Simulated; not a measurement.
# Single-point calculation of LaAl2Ge2

- system: LaAl2Ge2 (P-3m1, 5 atoms in the cell)
- method: DFT PBEsol, scalar-relativistic, plane waves, PAW, no spin polarisation

The structure derives from an entry of the Crystallography Open Database. Figures and captions count atoms from 1; the log counts them from 0 in places.

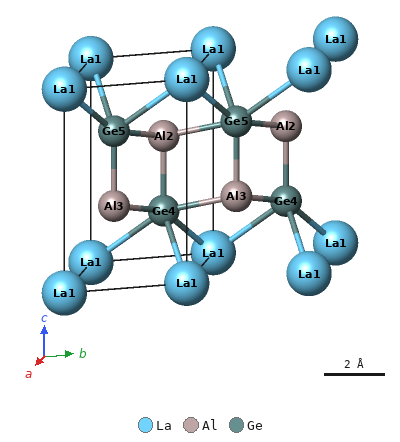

*The structure as given in the input (ball-and-stick view of the cell of the calculation, repeated 1 × 2 × 1, seen slightly off an axis; atoms are numbered from 1 in the order of the input). An atom can appear more than once, as a periodic image.*

Near neighbours in the periodic cell (some may lie outside the picture): La has 6 Ge at 3.14 Å; Al has 4 Ge at 2.57 to 2.58 Å; Ge has 4 Al at 2.57 to 2.58 Å and 3 La at 3.14 Å.

Input file:
```yaml
crystal:
  lattice:
    - [4.31127575, 0.0, 0.0]
    - [-2.15563788, 3.73367433, 0.0]
    - [0.0, 0.0, 7.03629984]
  atoms:
    - { symbol: La, position: [0.0, 0.0, 0.0] }
    - { symbol: Al, position: [0.3333333333, 0.6666666667, 0.6387] }
    - { symbol: Al, position: [0.6666666667, 0.3333333333, 0.3613] }
    - { symbol: Ge, position: [0.3333333333, 0.6666666667, 0.27192] }
    - { symbol: Ge, position: [0.6666666667, 0.3333333333, 0.72808] }
basis:
  ecutwfc: 420
kpoints:
  mp_grid: { grid: [6, 6, 4] }
hamiltonian:
  xc: pbesol
scf:
  occupations: { method: gaussian, width: 0.1 }
output:
  forces: true
  stress: true
  eigenvalues: true
```

Machine: 8 threads of Arm Neoverse V1, 24 GiB of memory available, shared host.

Launched with:
```bash
dft run input.yaml --threads 8 --pin off --max-ram 14336MiB --backend cpu --events-out ev --progress --plain --runs-dir out
```

The program's output:
```
Engine: dft, aarch64-unknown-linux-gnu
Pseudopotentials: kind: paw
Pseudopotential: La, paw, valence charge 11, recommended cutoff 420 eV (normal), La.paw
Pseudopotential: Al, paw, valence charge 3, recommended cutoff 420 eV (normal), Al.paw
Pseudopotential: Ge, paw, valence charge 14, recommended cutoff 420 eV (normal), Ge.paw
Functional definition: PBEsol
  exchange = pbesol_x
  correlation = pbesol_c
Crystal: 5 atoms, lattice volume = 113.263 Å³
Basis set: ecut = 420 eV, 2213 PW (Γ), exchange–correlation on 60×60×96 points (8 copies of the dense FFT grid, shifted against one another)
Bands: 28, of which v1, the nominal top of the filled ones, is band 23 counted from 1 (22 counted from 0)
Symmetry: 12 space group operations
Space group: P-3m1 (ITA 164), of the structure as read, at distance tolerance 4.8e-5 Å
k-points: 24 of 144
Non-local potential: La, projectors of the file, l = 0: 3, l = 1: 2, l = 2: 2, l = 3: 3
Non-local potential: Al, projectors of the file, l = 0: 2, l = 1: 2, l = 2: 1
Non-local potential: Ge, projectors of the file, l = 0: 2, l = 1: 2, l = 2: 3, l = 3: 1
PAW form: soft (Blöchl's): semilocal exchange-correlation on the pseudo side does not see the compensation charge
PAW frozen core: La, regenerated for the run's functional, and the local potential with it (the file was generated under x = pbe(κ = 0.804, μ = 0.2195149727645171), c = pbe(β = 0.06672455060314922))
PAW frozen core: Al, regenerated for the run's functional, and the local potential with it (the file was generated under x = pbe(κ = 0.804, μ = 0.2195149727645171), c = pbe(β = 0.06672455060314922))
PAW frozen core: Ge, regenerated for the run's functional, and the local potential with it (the file was generated under x = pbe(κ = 0.804, μ = 0.2195149727645171), c = pbe(β = 0.06672455060314922))
PAW one-centre angular grid: La, 590 points (default); XC on 64 Gauss nodes
PAW one-centre angular grid: Al, 110 points (default); XC on 64 Gauss nodes
PAW one-centre angular grid: Ge, 590 points (default); XC on 64 Gauss nodes
Initial density: superposition of atomic densities (neutral atoms: chi_scale 0, normalization atom), corrected by the library's trained network
Initial wavefunctions: pseudopotential atomic-orbital guess
Functional: x = pbesol(κ = 0.804, μ = 0.12345679012345678), c = pbesol(β = 0.046)
SCF iter   1: F=—  HF=-15719.845216 eV  |F-HF|=—  |Δ(HF+E_count)|=         —  Δρ=2.79e-3  dr2=3.77e-2  ethr=1.77e-3  ⟨swp⟩=5.8  Hψ=2749  notcnv=0
preconditioner: auto → Kerker (q_TF=auto, 2.339 Å⁻¹)  [metal: Δε(μ)=0.092 eV  Ē_g=5.744 eV  σ=0.100 eV  W_gap=0.48  n_scr=22 (ndim 8)  ℏωp=14.4 eV  f_vac=0.000  D(μ)=1.59/eV (n_scr^D=2)]
SCF iter   2: F=—  HF=-15719.838699 eV  |F-HF|=—  |Δ(HF+E_count)|=   6.52e-3  Δρ=1.51e-3  dr2=1.16e-2  ethr=8.39e-5  ⟨swp⟩=2.2  Hψ=956  notcnv=0  defer=16
preconditioner: auto → Resta (q_TF=auto, 2.339 Å⁻¹)  ε∞=7.2  [insulator: Δε(μ)=0.106 eV  Ē_g=5.790 eV  σ=0.100 eV  W_gap=0.54  n_scr=22 (ndim 8)  ℏωp=14.4 eV  f_vac=0.000  D(μ)=1.55/eV (n_scr^D=2)  ε∞_Penn≈7.2]
SCF iter   3: F=—  HF=-15719.836993 eV  |F-HF|=—  |Δ(HF+E_count)|=   1.71e-3  Δρ=4.75e-4  dr2=3.94e-4  ethr=2.57e-5  ⟨swp⟩=2.0  Hψ=893  notcnv=0  defer=16
SCF iter   4: F=—  HF=-15719.836823 eV  |F-HF|=—  |Δ(HF+E_count)|=   1.70e-4  Δρ=1.68e-4  dr2=4.91e-5  ethr=8.76e-7  ⟨swp⟩=2.4  Hψ=1339  notcnv=0  defer=16
SCF iter   5: F=—  HF=-15719.836820 eV  |F-HF|=—  |Δ(HF+E_count)|=   3.09e-6  Δρ=6.12e-5  dr2=5.51e-6  ethr=1.09e-7  ⟨swp⟩=2.1  Hψ=1183  notcnv=0  defer=15
SCF iter   6: F=—  HF=-15719.836820 eV  |F-HF|=—  |Δ(HF+E_count)|=   9.02e-8  Δρ=1.72e-5  dr2=3.67e-7  ethr=1.22e-8  ⟨swp⟩=2.0  Hψ=1169  notcnv=0  defer=15
SCF iter   7: F=-15719.836820 eV  HF=-15719.836820 eV  |F-HF|=8.09e-9  |Δ(HF+E_count)|=   1.06e-7  Δρ=4.32e-6  dr2=2.17e-8  ethr=2.22e-10  ⟨swp⟩=9.1  Hψ=3337  notcnv=0
SCF 1 converged in 7 iterations: F = -15719.836820 eV  dr2 = 2.17e-8
  greatest PAW one-centre occupation: 0.998 electrons in one spin orbital (limit 2), on the Ge atom at site 4 (counted from 0), in its partial waves of l = 2
SCF converged after 7 iterations
Free energy (F): -15719.836820 eV
Harris-Foulkes:  -15719.836820 eV  (|F-HF|=8.09e-9)
Internal energy: -15719.829228 eV  (E = F + TS)
E sigma→0 (E₀):  -15719.833024 eV
Entropy (-TS):   -0.007592 eV (-1.518 meV/atom)
Fermi energy:    9.414034 eV
--- Per-component energies (eV) ---
  E_band       = -305.772111
  E_kinetic    = 460.506246
  E_local      = -5605.464680  (includes V_loc(G=0)·N_el)
  E_nonlocal   = 957.914778
  E_hartree    = 2457.865682
  E_xc         = -367.333683
  E_vxc        = -335.416238  (∫ρ·V_xc dr)
  E_paw        = -10196.371524  (= ΣΔE_a)
  E_vpaw       = -699.052696  (= ΣTr[D̂ρ^β])
  E_aug_tail   = 0.000599  (compensation charges beyond the density's cutoff)
  E_ewald      = -3428.990306
  E_core_change = 2.043660  (= ΣΔE_core)
  E_smearing   = -0.007592  (= −TS)
  E_closure    = 0.000000  (closes the sum)
  Σ components = -15719.836820   (vs F -15719.836820, Δ=0.00e0)
--- Forces (eV/Å), atoms counted from 1 ---
  atom   1  La    -0.00000000     0.00000000    -0.00000000
  atom   2  Al    -0.00000000    -0.00000000     0.01725401
  atom   3  Al     0.00000000     0.00000000    -0.01725401
  atom   4  Ge    -0.00000000    -0.00000000    -0.14950435
  atom   5  Ge     0.00000000     0.00000000     0.14950435
  max |Σ_I F_I| component: 4.63e-18 eV/Å
--- Stress (GPa, compression-positive) ---
       -1.764785      -0.000000      -0.000000
       -0.000000      -1.764785       0.000000
       -0.000000       0.000000      -2.265358
  P = ⅓ Tr σ = -1.9316 GPa (-19.316 kbar)
--- Band table (eV; the first three rows and the last of 24) ---
  k-point 0: bands = ["-23.5419", "-14.8834", "-14.8834", "-14.8828", "-14.8828", "-14.8637", "-14.8634", "-14.8542", "-14.8542", "-14.8528", "-14.8528", "-7.4578", "-7.1096", "-7.1096", "-1.7059", "0.5596", "4.2681", "7.1608", "7.1608", "8.4271", "8.8382", "8.8382", "9.3262", "9.8179", "10.3434", "10.3434", "10.6732", "10.8091"]
  k-point 1: bands = ["-23.5419", "-14.8844", "-14.8844", "-14.8819", "-14.8819", "-14.8638", "-14.8633", "-14.8540", "-14.8540", "-14.8530", "-14.8530", "-7.4634", "-7.1096", "-7.1096", "-1.5321", "0.1854", "4.8623", "7.3130", "7.3130", "7.9500", "8.4088", "8.4088", "8.5981", "9.9469", "10.1759", "10.1759", "10.9140", "10.9140"]
  k-point 2: bands = ["-23.5419", "-14.8849", "-14.8849", "-14.8814", "-14.8814", "-14.8638", "-14.8633", "-14.8537", "-14.8537", "-14.8533", "-14.8533", "-7.4689", "-7.1095", "-7.1095", "-1.2758", "-0.2369", "5.8333", "6.7591", "7.6929", "7.6929", "7.8278", "7.8278", "8.6778", "9.7457", "10.0296", "10.0296", "10.9834", "10.9834"]
  k-point 23: bands = ["-23.5121", "-14.8835", "-14.8822", "-14.8822", "-14.8778", "-14.8614", "-14.8614", "-14.8550", "-14.8541", "-14.8541", "-14.8515", "-7.4014", "-7.4014", "-7.3043", "0.3493", "0.3493", "3.8579", "3.8579", "5.2977", "6.1643", "7.0814", "7.0814", "9.9352", "9.9352", "10.8013", "11.0478", "11.0478", "11.0750"]
```

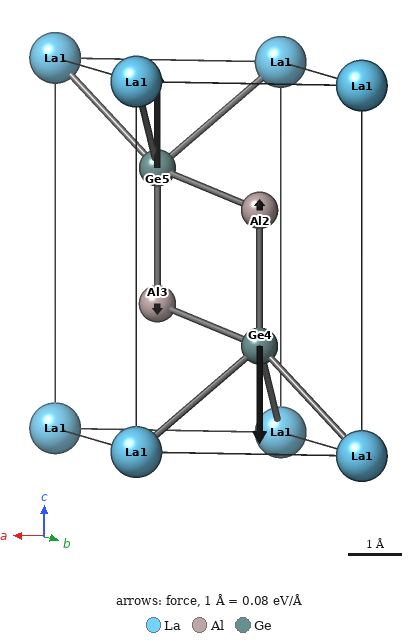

*Forces on the atoms as black arrows (ball-and-stick view of the cell of the calculation, seen at an oblique angle; atoms are numbered from 1 in the order of the input).*

The largest act on Ge4, Ge5 (0.15 eV/Å). The geometry is not a stationary point of this energy.

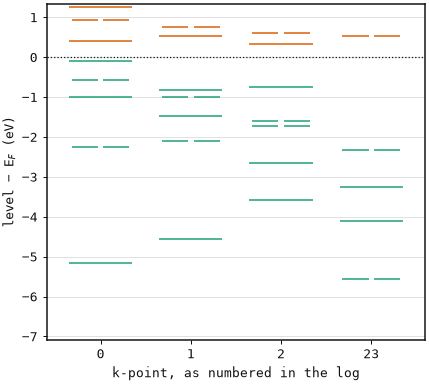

*Kohn–Sham levels near the Fermi level (dotted) at the few k-points that the log prints; levels within 0.02 eV of each other stand side by side.*

The system is metallic on the full mesh.

Key numbers:

| quantity | value |
| --- | --- |
| outcome | converged |
| space group (tolerance 0.01 Å) | P-3m1 (164) |
| electrons treated | 45 |
| free energy | −15719.8368 eV |
| Fermi energy | 9.414 eV |
| gap on the k-point mesh | none (metallic) |
| pressure | −1.93 GPa |
| largest force (length of the vector) | 0.150 eV/Å |
| wall time | 0.92 s (CPU time 5.5 s) |
| peak memory | 0.48 GiB |
